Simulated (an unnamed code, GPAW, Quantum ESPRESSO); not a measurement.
## BaAg2As2: valence-band photoemission

What would valence photoemission of BaAg2As2 look like, and what sets its shape?

Method: DFT, PBE, plane-wave PAW, default files, scalar-relativistic, in the first sound run; inputs show where later runs differ, in the unnamed code, Quantum ESPRESSO 7.5 and GPAW 26.7.0.

### Step 1. The starting structure

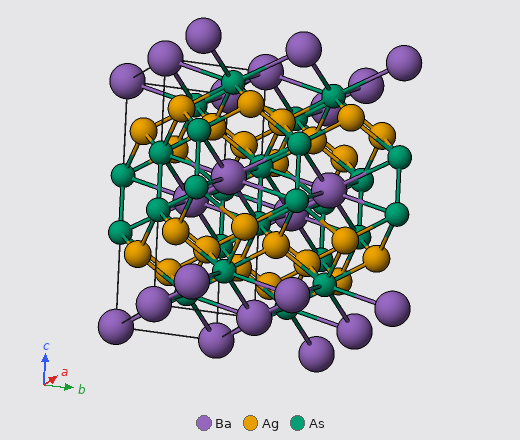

The cell as given, from a free direction (barium purple, silver orange, arsenic teal). 2×2×1 cells are drawn. This picture shows the conventional cell, with its axes. Some periodic images of atoms are drawn too.

### Step 2. The base run

The base run gives the projected DOS, from which the spectra are built. The DOS is taken on a denser mesh than the density.

input.yaml reads:

```yaml
crystal:
  lattice:
    - [-2.30125, 2.30125, 5.4336]
    - [2.30125, -2.30125, 5.4336]
    - [2.30125, 2.30125, -5.4336]
  atoms:
    - { symbol: Ba, position: [0.0, 0.0, 0.0] }
    - { symbol: Ag, position: [0.25, 0.75, 0.5] }
    - { symbol: Ag, position: [0.75, 0.25, 0.5] }
    - { symbol: As, position: [0.6158, 0.6158, 0.0] }
    - { symbol: As, position: [0.3842, 0.3842, 0.0] }
kpoints:
  mp_grid: { grid: [10, 10, 10] }
  band_path:
    path:
      - [[0.0, 0.0, 0.0], [0.0, 0.0, 0.5], [0.25, 0.25, 0.25], [0.0, 0.5, 0.0], [0.0, 0.0, 0.0], [0.5, 0.5, -0.5], [0.294843, 0.705157, -0.294843]]
      - [[-0.294843, 0.294843, 0.294843], [0.0, 0.0, 0.0]]
      - [[0.0, 0.0, 0.5], [-0.089686, 0.089686, 0.5]]
      - [[0.5, 0.5, -0.089686], [0.5, 0.5, -0.5]]
    npoints: 10
scf:
  occupations: { method: fermi_dirac, width: 0.05 }
  n_extra_bands: 14
hamiltonian:
  xc: pbe
  pseudopotentials: { kind: paw }
output:
  forces: true
  stress: true
  dos:
    projected: true
    de: 0.05
    e_range: [-30, 12]
    nscf_kmesh: { grid: [18, 18, 18] }
  fatbands: true
  write_density: true
  write_potential: true
  elf: true
  volumetric_format: npy
```

Started as:

```console
dft run input.yaml --threads 4 --pin off --max-ram 8192MiB --backend cpu --events-out ev --progress --plain --runs-dir out
```

Numbers of over 12 decimals in the logs are rounded to 6 here.

Output:

```text
scf.n_extra_bands = 14 over 39 filled bands (N_el = 78.0): the run solves 53 bands
Engine: dft, x86_64-unknown-linux-gnu
Pseudopotentials: kind: paw
Pseudopotential: Ba, paw, valence charge 10, recommended cutoff 420 eV (normal), Ba.paw
Pseudopotential: Ag, paw, valence charge 19, recommended cutoff 420 eV (normal), Ag.paw
Pseudopotential: As, paw, valence charge 15, recommended cutoff 420 eV (normal), As.paw
Functional definition: PBE
  parameter kappa = 0.804
  parameter beta = 0.066725
  exchange = pbe_x(kappa = kappa, mu = beta*pi^2/3)
  correlation = pbe_c(beta = beta)
Crystal: 5 atoms, lattice volume = 115.100 Å³
Basis set: ecut = 420 eV, 2259 PW (Γ), exchange–correlation on 90×90×90 points (8 copies of the dense FFT grid, shifted against one another)
Bands: 53, of which v1, the nominal top of the filled ones, is band 39 counted from 1 (38 counted from 0)
Symmetry: 16 space group operations
Space group: I4/mmm (ITA 139), of the structure as read, at distance tolerance 4.9e-5 Å
k-points: 102 of 1000
Non-local potential: Ba, projectors of the file, l = 0: 3, l = 1: 2, l = 2: 2, l = 3: 2
Non-local potential: Ag, projectors of the file, l = 0: 3, l = 1: 2, l = 2: 2, l = 3: 1
Non-local potential: As, projectors of the file, l = 0: 2, l = 1: 2, l = 2: 3, l = 3: 1
PAW form: soft (Blöchl's): semilocal exchange-correlation on the pseudo side does not see the compensation charge
PAW one-centre angular grid: Ba, 194 points (default); XC on 64 Gauss nodes
PAW one-centre angular grid: Ag, 590 points (default); XC on 64 Gauss nodes
PAW one-centre angular grid: As, 590 points (default); XC on 64 Gauss nodes
Initial density: superposition of atomic densities (neutral atoms: chi_scale 0, normalization atom), corrected by the library's trained network
Initial wavefunctions: pseudopotential atomic-orbital guess
Functional: x = pbe(κ = 0.804, μ = 0.219515), c = pbe(β = 0.066725)
SCF iter   1: F=—  HF=-30845.375295 eV  |F-HF|=—  |Δ(HF+E_count)|=         —  Δρ=2.34e-3  dr2=1.29e-2  ethr=1.77e-3  ⟨swp⟩=7.0  Hψ=23034  notcnv=0  defer=383
preconditioner: auto → Kerker (q_TF=auto, 2.557 Å⁻¹)  [metal: Δε(μ)=0.013 eV  Ē_g=10.961 eV  σ=0.050 eV  W_gap=0.07  n_scr=32 (ndim 8)  ℏωp=21.9 eV  f_vac=0.003  D(μ)=1.79/eV (n_scr^D=10)]
SCF iter   2: F=—  HF=-30845.374907 eV  |F-HF|=—  |Δ(HF+E_count)|=   3.88e-4  Δρ=9.76e-4  dr2=1.43e-3  ethr=1.65e-5  ⟨swp⟩=2.9  Hψ=9748  notcnv=0  defer=527
SCF iter   3: F=—  HF=-30845.374843 eV  |F-HF|=—  |Δ(HF+E_count)|=   6.44e-5  Δρ=5.10e-4  dr2=5.97e-4  ethr=1.84e-6  ⟨swp⟩=2.1  Hψ=8065  notcnv=0  defer=527
SCF iter   4: F=—  HF=-30845.374791 eV  |F-HF|=—  |Δ(HF+E_count)|=   5.20e-5  Δρ=1.58e-4  dr2=6.99e-5  ethr=7.65e-7  ⟨swp⟩=2.1  Hψ=6038  notcnv=0  defer=527
SCF iter   5: F=—  HF=-30845.374806 eV  |F-HF|=—  |Δ(HF+E_count)|=   1.55e-5  Δρ=8.37e-5  dr2=1.44e-5  ethr=8.96e-8  ⟨swp⟩=2.7  Hψ=8340  notcnv=0  defer=527
SCF iter   6: F=—  HF=-30845.374807 eV  |F-HF|=—  |Δ(HF+E_count)|=   4.00e-8  Δρ=3.70e-5  dr2=1.74e-6  ethr=1.85e-8  ⟨swp⟩=2.0  Hψ=8328  notcnv=0  defer=527
SCF iter   7: F=—  HF=-30845.374806 eV  |F-HF|=—  |Δ(HF+E_count)|=   2.20e-7  Δρ=1.05e-5  dr2=4.07e-7  ethr=2.23e-9  ⟨swp⟩=2.0  Hψ=8325  notcnv=0  defer=527
SCF iter   8: F=-30845.374806 eV  HF=-30845.374806 eV  |F-HF|=2.79e-8  |Δ(HF+E_count)|=   6.86e-8  Δρ=3.25e-6  dr2=4.20e-8  ethr=1.28e-10  ⟨swp⟩=16.1  Hψ=44726  notcnv=0
SCF 1 converged in 8 iterations: F = -30845.374806 eV  dr2 = 4.20e-8
  greatest PAW one-centre occupation: 1.000 electrons in one spin orbital (limit 2), on the Ag atom at site 2 (counted from 0), in its partial waves of l = 0
NSCF: frozen V_eff on 94 k-points
NSCF: frozen V_eff on 480 k-points
SCF converged after 8 iterations
Free energy (F): -30845.374806 eV
Harris-Foulkes:  -30845.374806 eV  (|F-HF|=2.79e-8)
Internal energy: -30845.359909 eV  (E = F + TS)
E sigma→0 (E₀):  -30845.367358 eV
Entropy (-TS):   -0.014897 eV (-2.979 meV/atom)
Fermi energy:    12.816358 eV
--- Per-component energies (eV) ---
  E_band       = -1067.724664
  E_kinetic    = 1431.712752
  E_local      = -10036.245266  (includes V_loc(G=0)·N_el)
  E_nonlocal   = -1123.389314
  E_hartree    = 4911.227362
  E_xc         = -697.909353
  E_vxc        = -766.261745  (∫ρ·V_xc dr)
  E_paw        = -16701.039854  (= ΣΔE_a)
  E_vpaw       = -395.984635  (= ΣTr[D̂ρ^β])
  E_aug_tail   = 0.000634  (compensation charges beyond the density's cutoff)
  E_ewald      = -8629.716871
  E_smearing   = -0.014897  (= −TS)
  E_closure    = -0.000000  (closes the sum)
  Σ components = -30845.374806   (vs F -30845.374806, Δ=0.00e0)
--- Forces (eV/Å), atoms counted from 1 ---
  atom   1  Ba     0.00000000     0.00000000     0.00000000
  atom   2  Ag     0.00000000     0.00000000     0.00000000
  atom   3  Ag    -0.00000000     0.00000000     0.00000000
  atom   4  As    -0.00000000     0.00000000     0.23239789
  atom   5  As     0.00000000    -0.00000000    -0.23239789
  max |Σ_I F_I| component: 3.58e-18 eV/Å
--- Stress (GPa, compression-positive) ---
        1.885748       0.000000      -0.000000
        0.000000       1.885748       0.000000
       -0.000000      -0.000000       4.132221
  P = ⅓ Tr σ = 2.6346 GPa (26.346 kbar)
--- Band table (eV; the first three rows and the last of 102) ---
  k-point 0: bands = [... 35 lower, 10.6013, 10.6013, 11.7809, 11.7809, 12.7997, 14.0080, 14.6353, 15.7043, ... 10 higher]
  k-point 1: bands = [... 35 lower, 10.4062, 10.7213, 11.3281, 11.4134, 13.4385, 14.3668, 15.2107, 15.4451, ... 10 higher]
  k-point 2: bands = [... 35 lower, 10.1254, 10.8255, 10.9149, 10.9674, 14.5790, 14.6448, 15.2194, 15.4495, ... 10 higher]
  k-point 101: bands = [... 35 lower, 10.3172, 11.1049, 11.8976, 12.6754, 13.4778, 13.4778, 14.0432, 15.8446, ... 10 higher]
```

The job ended after 14 s (4 threads of AMD EPYC 9B45 (Zen 5), shared host; peak memory 1.7 GiB; 54 s of CPU time).

The column dr2 measures how far the density is from self-consistency, as an energy; F and HF (Harris–Foulkes) agree once it is small.

Numbers from this step:

| Property | Result |
| --- | --- |
| free energy | -30845.3748 eV |
| energy at zero smearing | -30845.3674 eV |
| smearing term TS | 0.01490 eV |
| Fermi energy | 12.82 eV |
| symmetry operations | 16 |
| pressure | 2.635 GPa |
| zero of energy | Fermi level |
| share of occupied states in no projected shell | 0.0163 of the occupied states in the window |
| DOS at the Fermi level | 1.768 states/eV/cell |

The electronic bands at the labelled points (eV, zero at the Fermi level; # counts the bands kept):

```
     point    #14    #15    #16    #17    #18   #19   #20   #21
         Γ  -2.21  -2.21  -1.03  -1.03  -0.02  1.19  1.82  2.89
         X  -3.12  -2.99  -2.52  -2.14   0.31  2.59  2.63  4.23
         P  -3.06  -3.06  -2.35  -2.35  -0.25  3.64  3.64  3.84
         N  -3.77  -2.15  -1.17  -0.15  -0.15  1.43  2.37  2.54
         Γ  -2.21  -2.21  -1.03  -1.03  -0.02  1.19  1.82  2.89
         M  -2.50  -1.71  -0.92  -0.14   0.66  0.66  1.23  3.03
         S  -2.40  -2.21  -2.20   0.12   1.00  1.43  1.80  1.95
jump to S0  -2.40  -2.21  -2.20   0.12   1.00  1.43  1.80  1.95
         Γ  -2.21  -2.21  -1.03  -1.03  -0.02  1.19  1.82  2.89
 jump to X  -3.12  -2.99  -2.52  -2.14   0.31  2.59  2.63  4.23
         R  -3.10  -2.88  -2.66  -1.93   0.35  2.58  2.65  4.02
 jump to G  -3.10  -2.88  -2.66  -1.93   0.35  2.58  2.65  4.02
         M  -2.50  -1.71  -0.92  -0.14   0.66  0.66  1.23  3.03
```

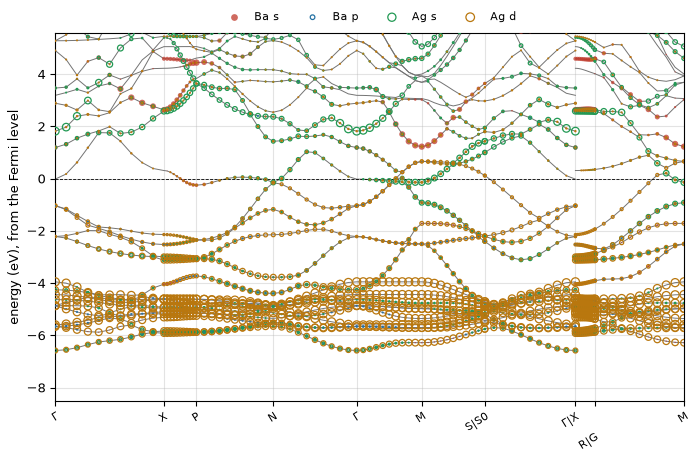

Electronic bands along the path; dots are coloured as in the legend, and their area grows with the weight.

The DOS has structure finer than the step of the table below, so its rows give means over 2.5 eV, whole bins alone (the curve runs from -29.5 to 6.67 eV). Peaks (eV: height): total -28.02: 20, -13.43: 17.7, -5.22: 21.6, -4.72: 22.8; Ag 4d -5.72: 8.52, -5.22: 18.5, -4.72: 21.6; As 4p -5.72: 2.67, -5.22: 2.40, -3.02: 1.70, -2.23: 3.17; As 4s -13.72: 0.866, -11.82: 3.11, -10.22: 4.98; Ag 5s -10.43: 0.656, -5.83: 0.630, -3.02: 0.559, 2.27: 0.818.

* holds the states left over by the projection beside any projected weight of its own. DOS against E, zero at the Fermi level; means over each step; 7 of 10 lines; values in states/eV/cell:

```
E (eV)   total    Ag 4d   As 4p   As 4s    Ag 5s   Ag 5p*    Ba 6s
 -27.5   0.800   8.7e-4  0.0119  2.4e-4  0.00843   1.4e-5  0.00390
 -25.0       0        0       0       0        0        0        0
 -22.5       0        0       0       0        0        0        0
 -20.0       0        0       0       0        0        0        0
 -17.5       0        0       0       0        0        0        0
 -15.0   0.349  0.00195  0.0127  0.0623   0.0135   8.2e-5  0.00522
 -12.5    2.85   0.0303  0.0658   0.594   0.0574  0.00220   0.0435
 -10.0   0.800   0.0585  0.0653   0.591   0.0621  0.00477  0.00208
  -7.5  0.0736   0.0338  0.0308  4.9e-4  0.00756   2.7e-4   4.2e-4
  -5.0    8.57     7.02    1.11  0.0567    0.230   0.0514   0.0705
  -2.5    2.71    0.649    1.56  0.0937    0.176    0.153   0.0487
   0.0    1.51    0.119   0.790  0.0938    0.156    0.322   0.0253
   2.5    3.08   0.0468   0.464  0.0731    0.438     1.85    0.203
   5.0    3.94   0.0219   0.386  0.0192    0.262     3.04    0.213
```

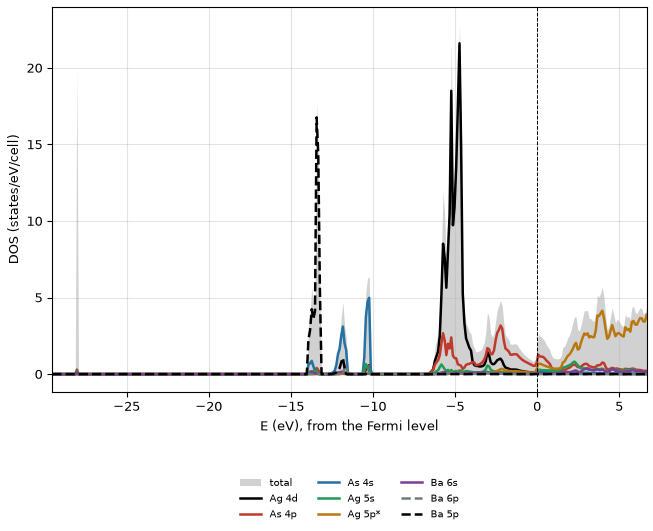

DOS against E.

Simulated valence spectra by photon energy, shown to 13 eV, since a deeper line would dwarf them at some energies; the 100 % can be that line's tail at the edge; this run's widths, added to any smearing of the DOS itself: Gaussian 0.15 eV, Lorentzian 0.1 eV. The intensity by binding energy, zero at the Fermi level; values in % of the maximum within 13 eV:

```
binding energy (eV)  21.2 eV  100 eV  1486.7 eV  9251.7 eV
                 -1    0.122   0.111     0.0939      0.174
                  0     1.70    1.44       1.00       3.03
                  1     5.56    4.29       3.19       7.54
                  2     12.1    9.23       7.14       14.9
                  3     12.7    11.7       9.76       19.2
                  4     12.1    11.6       10.7       15.2
                  5     75.0    74.0       73.5       75.2
                  6     18.7    17.5       16.4       21.3
                  7    0.673   0.675      0.636      0.860
                  8    0.256   0.300      0.266      0.505
                  9    0.151   0.273      0.202      0.688
                 10    0.558    3.18       1.60       10.7
                 11    0.120   0.789      0.431       2.83
                 12        -    14.1       7.15       55.1
```

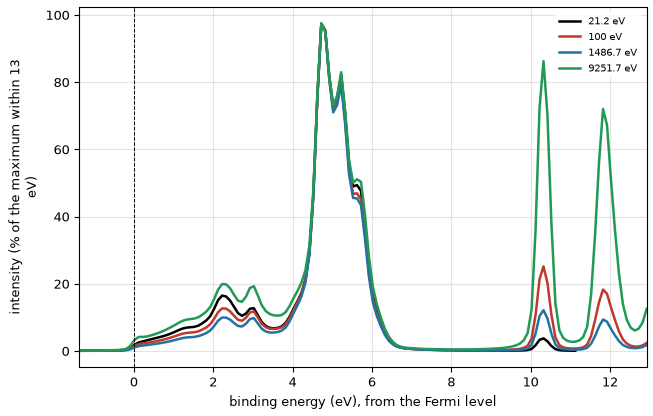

Intensity, plotted against binding energy.

Maxima picked by a test of local sharpness, so broad peaks and shoulders can be missing; peaks within 0.45 eV of a curve's cut are left out. Valence peaks, by row:

```
photon energy (eV)  binding energy (eV)  height (% of the maximum within 13 eV)  main shell  its share (%)
              21.2                 5.65                                   49.93       Ag 4d          83.97
              21.2                  5.2                                    82.5       Ag 4d          91.71
              21.2                 4.75                                     100       Ag 4d          97.22
              21.2                    3                                   13.05       Ag 4d          53.64
              21.2                 2.25                                   16.63       As 4p          66.56
               100                28.05                                   47.38       Ba 5s          99.03
               100                 13.4                                   58.28       Ba 5p          96.34
               100                11.85                                   18.71       As 4s          74.61
               100                 10.3                                   25.47       As 4s          85.44
               100                 5.65                                   47.39       Ag 4d          88.62
               100                  5.2                                    80.7       Ag 4d          93.91
               100                 4.75                                     100       Ag 4d          97.36
               100                    3                                   12.04       Ag 4d          58.19
               100                 2.25                                   12.82       As 4p          50.13
              1487                28.05                                   28.02       Ba 5s          98.98
              1487                 13.4                                   44.54       Ba 5p          97.23
              1487                11.85                                   9.614       As 4s          61.48
              1487                 10.3                                   12.35       As 4s          74.63
              1487                 5.65                                   45.82       Ag 4d          92.72
              1487                  5.2                                   79.64       Ag 4d          96.26
              1487                 4.75                                     100       Ag 4d           98.5
              1487                    3                                   10.04       Ag 4d          70.65
              1487                 2.25                                    10.1       Ag 4d          54.85
              9252                28.05                                   340.8       Ba 5s          99.61
              9252                 13.4                                   312.4       Ba 5p             98
              9252                11.85                                   73.72       As 4s           69.7
              9252                 10.3                                   86.92       As 4s          92.17
              9252                 5.65                                   51.87       Ag 4d          77.07
              9252                  5.2                                    83.2       Ag 4d          86.72
              9252                 4.75                                     100       Ag 4d           92.7
              9252                    3                                   19.68       Ag 4d          33.91
              9252                 2.25                                   20.11       As 4p          54.48
```

The intensity has structure finer than the step of the table below, so its rows give means over 2.5 eV, whole bins alone (the curve runs from -29.5 to 1.38 eV). Peaks (eV: height): Ag L-beta2 -5.03: 100.0; As K-beta valence -2.33: 100.0; As K-beta valence, E along x -2.23: 125; As K-beta valence, E along y -2.23: 125; As K-beta valence, E along z -5.53: 70.8.

Shapes are the site's partial DOS without matrix elements, which overweights lines from ligand s bands. The intensity by emission energy less the core level's binding energy, zero at the Fermi level; means over each step; values in % of the unpolarised maximum:

```
emission energy less the core level's binding energy (eV)  Ag L-beta2  As K-beta valence  As K-beta valence, E along x  As K-beta valence, E along y  As K-beta valence, E along z  As L3-N1
                                                    -27.5       0.358              0.967                          1.12                          1.12                         0.665     0.212
                                                    -25.0       0.444              0.653                         0.703                         0.703                         0.553     0.273
                                                    -22.5       0.579              0.761                         0.793                         0.793                         0.695     0.411
                                                    -20.0       0.792               1.03                          1.05                          1.05                         0.997     0.699
                                                    -17.5        1.16               1.61                          1.58                          1.58                          1.68      1.51
                                                    -15.0        1.90               3.80                          3.47                          3.47                          4.45      9.02
                                                    -12.5        3.65               7.00                          5.54                          5.54                          9.91      49.8
                                                    -10.0        7.79               10.1                          7.01                          7.01                          16.3      54.2
                                                     -7.5        27.7               25.0                          23.0                          23.0                          29.1      5.21
                                                     -5.0        83.9               69.3                          71.2                          71.2                          65.4      6.63
                                                     -2.5        32.5               90.6                           111                           111                          49.1      8.38
                                                      0.0        9.48               43.4                          54.9                          54.9                          19.9      2.89
```

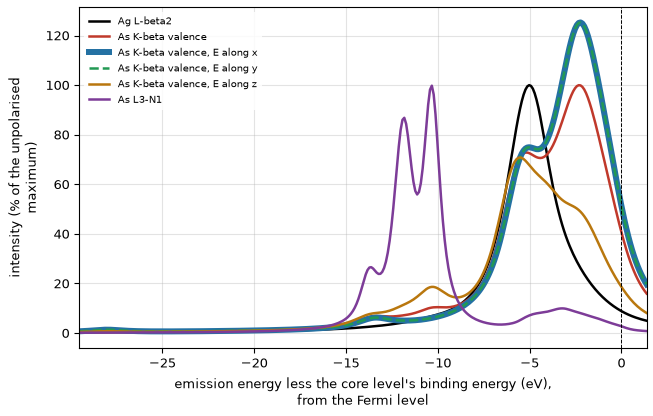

Intensity, plotted against emission energy less the core level's binding energy.

Shapes are the site's partial DOS without matrix elements, which overweights lines from ligand s bands. Emission peaks, by row:

```
                        line  energy (eV)  height (%)
                  Ag L-beta2           -5         100
           As K-beta valence        -5.15       72.82
           As K-beta valence         -2.3         100
As K-beta valence, E along x        -5.05       74.94
As K-beta valence, E along x        -2.25       125.3
As K-beta valence, E along y        -5.05       74.94
As K-beta valence, E along y        -2.25       125.3
As K-beta valence, E along z        -10.3       18.65
As K-beta valence, E along z        -5.55       70.82
                    As L3-N1       -13.65       26.64
                    As L3-N1       -11.85       87.03
                    As L3-N1       -10.35         100
                    As L3-N1        -3.25       9.959
```

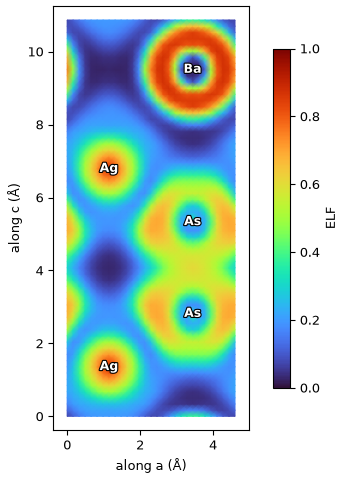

ELF in the ac plane of the conventional cell at fractional y = 0.000, with atoms of Ba and Ag and As within 0.2 Å of it. It is the smooth field of the valence electrons, not physical close to the nuclei. The map starts off the cell's origin, so that atoms lie inside it.

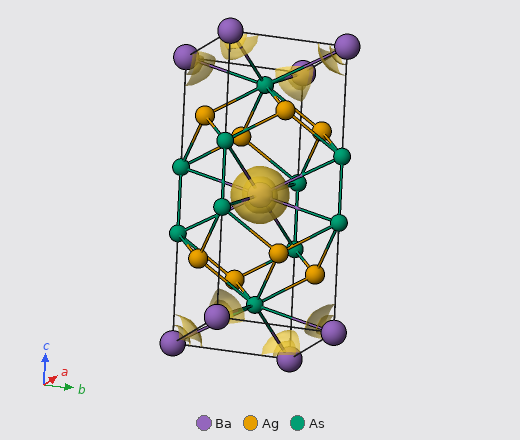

Surface of ELF = 0.79.

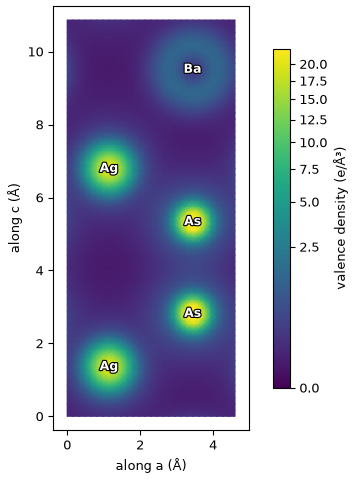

Valence density in the ac plane of the conventional cell at fractional y = 0.000, with atoms of Ba and Ag and As within 0.2 Å of it. It is the smooth field of the valence electrons, not physical close to the nuclei. The map starts off the cell's origin, so that atoms lie inside it. The colour scale is stretched toward low values.

(Continued in part 2 of 7.)

[Logs are printed without paths, hosts, clocks, repeated set-up lines and the standing remarks that a program may print on its own settings, such as how far it seeks lower states.]

[Hosts, paths, dates, database ids (printed as entryN), source tags and the programs' standing remarks are cut or masked in the printed files.]

[Maps of the electrostatic potential energy from the unnamed code leave out the sawtooth potential of an applied field or a dipole correction, so their vacuum need not be flat; work functions include it.]

[Peak lists hold at most the 14 tallest peaks of each spectrum; further lines can be left out.]
